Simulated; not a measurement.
# CoSi2 (Fm-3m): mode 4 against volume, fitted and tested on a withheld row

The database entry behind the starting cell differs from later determinations by our own check (0.1 to 0.3 % short, probably kX units), so it need not match the best structure at ambient conditions.

System: CoSi2 (Fm-3m), 2 Si and 1 Co in the cell. From the study “CoSi2 (Fm-3m): zone-centre modes under pressure”.

Method: DFT LDA, scalar-relativistic, plane waves, PAW; PAW set soft_1. Settings shared by all rows: cutoff 420 eV. These are harmonic frequencies at zero temperature: anharmonic shifts, linewidths and thermal expansion are left out. The runs are without spin polarisation, although the cell has an odd electron count. The PAW files were made for PBE; the program adapts parts of them to the functional of the run, but their partial waves stay those of PBE, an approximation that was not tested in this session. Only the zone centre was solved, so an instability at another wavevector cannot show here.

Each mode is tracked from rest by its pattern, and modes that stay within 0.3 cm⁻¹ of each other stand once; shape and atoms are relaxed in each cell where symmetry leaves them free; all runs use 16×16×16 k points and Methfessel-Paxton smearing of 0.2 eV.

The table, with one value held back:

| volume (Å³/atom) | mode 4 (cm⁻¹) |
| --- | --- |
| 11.003 | 423.2 |
| 11.247 | 407.0 |
| 11.492 | 391.4 |
| 11.736 | 376.3 |
| 11.981 | 361.7 |
| 12.103 | 354.6 |
| 12.225 | 347.6 |
| 12.47 | 334.0 |
| 12.714 | ? |
| 12.959 | 307.9 |

Fit the rows given and predict the mode 4 at volume = 12.714 Å³/atom.

**Law.** A mode obeys ln ω = const − γ ln V where its Grüneisen parameter γ is constant; over this range γ drifts, so a cubic in u = ln(V/12.103) is fitted. In symbols, ln ω = c0 + c1 u + c2 u² + c3 u³, with mode 4 in cm⁻¹.

**Fit.** Least squares on 9 rows gives c0 = 5.871, c1 = -1.9681, c2 = -1.3321 and c3 = -1.5498.

| volume (Å³/atom) | ln ω | computed | fit | computed − fit |
| --- | --- | --- | --- | --- |
| 11.003 | 6.0478 | 423.2 | 423.17 | 0.03 |
| 11.247 | 6.0088 | 407.0 | 407.00 | 0.00 |
| 11.492 | 5.9697 | 391.4 | 391.35 | 0.05 |
| 11.736 | 5.9304 | 376.3 | 376.30 | 0.00 |
| 11.981 | 5.8908 | 361.7 | 361.70 | 0.00 |
| 12.103 | 5.8710 | 354.6 | 354.60 | 0.00 |
| 12.225 | 5.8511 | 347.6 | 347.63 | -0.03 |
| 12.47 | 5.8111 | 334.0 | 333.95 | 0.05 |
| 12.959 | 5.7298 | 307.9 | 307.90 | 0.00 |

At u = 0 the slope gives γ = −c1 = 1.97, and γ changes by −2 c2 = 2.66 per unit of ln V.

**Prediction.** At volume = 12.714 Å³/atom, the fit gives ln ω = 5.7707, so the law predicts 320.75 cm⁻¹. The computed value is 320.7 cm⁻¹, within one unit of its last digit of the prediction. The row lies between fitted rows, so this is an interpolation.

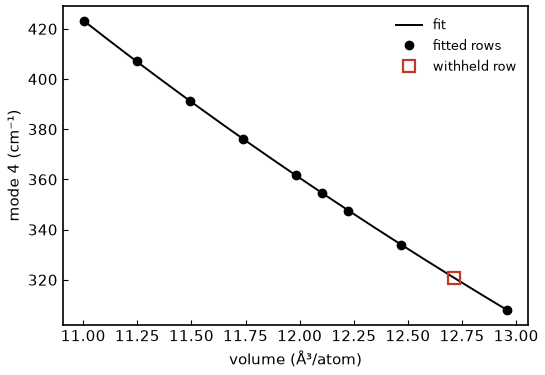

The rows, the fitted law and the withheld row.

Wall times in the study that this comes from, which may hold more runs than are used here (LDA, CoSi2, 3 atoms, cutoff 420 eV), all on 4 threads of AMD EPYC 7B13 (Zen 3), shared host:

| run | k-mesh | runs | wall time |
| --- | --- | --- | --- |
| cell relaxation | 6×6×6 | 1 | 1.3 s |
| cell relaxation | 14×14×14 | 1 | 4.1 s |
| cell relaxation | 16×16×16 | 1 | 5 s |
| DFPT phonons | 16×16×16 | 10 | 13 to 15 s each |
| SCF | 16×16×16 | 9 | 1.4 to 1.7 s each |

[Hosts, paths, dates, database ids (printed as entryN), source tags and the programs' standing remarks are cut or masked in the printed files.]
